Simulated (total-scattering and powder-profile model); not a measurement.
# Peak widths in the powder pattern of CaMn₂Ge₂: size and strain

CaMn₂Ge₂ in the tetragonal space group I4/mmm, with a = 4.170 Å and c = 10.880 Å. The lines were simulated for Cu Kα₁ and Kα₂ radiation with everything equal but the crystallites: large ones, ones of 100 nm and 8 nm, and ones with a microstrain of 0.2 %. The left panel shows the shape that the simulation gives one line, without its neighbours; the right one shows the widths of all lines. All widths are those of the Kα₁ line alone; the Kα₂ line beside it widens the peak that is measured.

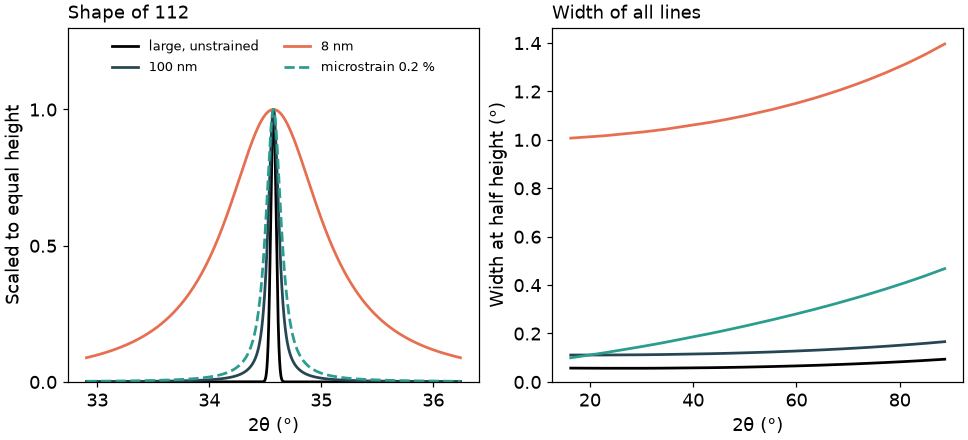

(112) at 34.6° is 0.057° wide for large, unstrained crystallites, which is the instrument's share, and 1.044° for crystallites of 8 nm. Scherrer's formula D = 0.9λ/(β cos θ), with the difference of 0.987° as β, gives 8.4 nm, close to the 8 nm put in. Microstrain, a spread of the lattice constants, broadens lines by 4ε tan θ and so acts most at high angles (0.100° to 0.468° wide over this range at 0.2 %), while the size broadens them by 1/cos θ, nearly evenly at low angles. That difference tells the two apart.
